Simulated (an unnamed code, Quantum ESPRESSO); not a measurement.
# Pb: phonons from the unnamed code and Quantum ESPRESSO

Lead (Pb) in the cubic space group Fm3̄m. All runs use PBE. The cells differ a little: a = 5.031 Å (unnamed code) and a = 5.049 Å (Quantum ESPRESSO).

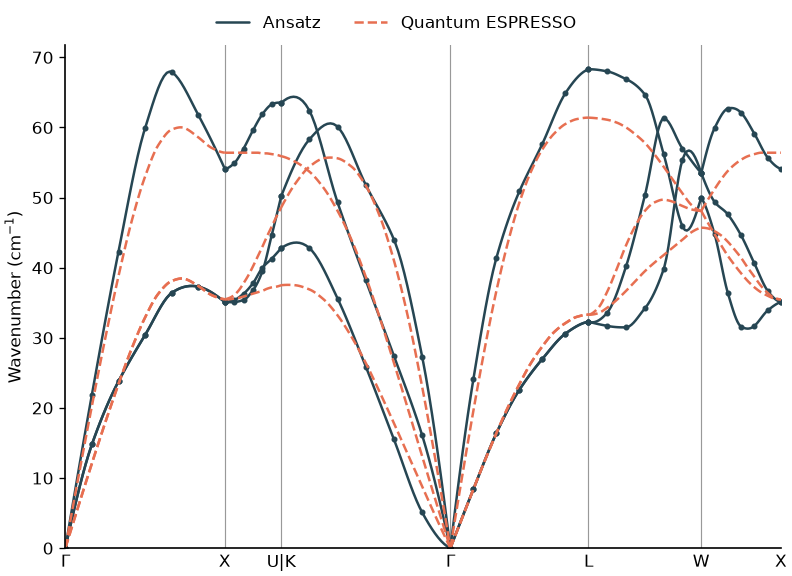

```
branch at L  unnamed (cm⁻¹)  Quantum ESPRESSO (cm⁻¹)
          1           32.3                     33.3
          2           32.3                     33.3
          3           68.3                     61.4
```

The programs don't agree on all branches. The largest difference at the labelled points that lie on all the meshes is 6.9 cm⁻¹, at L between the unnamed code and Quantum ESPRESSO: 10.1 % of the highest frequency. Besides the program, at least the pseudopotentials, the smearing, the cutoffs, the k-point meshes and the mesh or supercell behind the force constants differ between the runs. At points that aren't on all the meshes interpolation adds differences of its own. The plot alone doesn't tell which run is closer to the truth.

Unless a measurement is named, the values are calculated.

Wall times in the study that this comes from, which may hold more runs than are used here (PBE, Pb, 1 atom), on shared hosts:

| program | run | k-mesh | cutoff | q-mesh | dense mesh | hardware | wall time |
| --- | --- | --- | --- | --- | --- | --- | --- |
| unnamed code | DFPT phonons and electron-phonon coupling | 18×18×18 | 420 eV | 6×6×6 | 36×36×36 | 1 × NVIDIA GB200 (shared by up to 2 runs) with 16 threads of Arm Neoverse V2 | 2.4 min |

Each time is that of one step. Some steps read the files of earlier runs, which need not all be listed here.

[This study's Quantum ESPRESSO runs used version 7.5.]
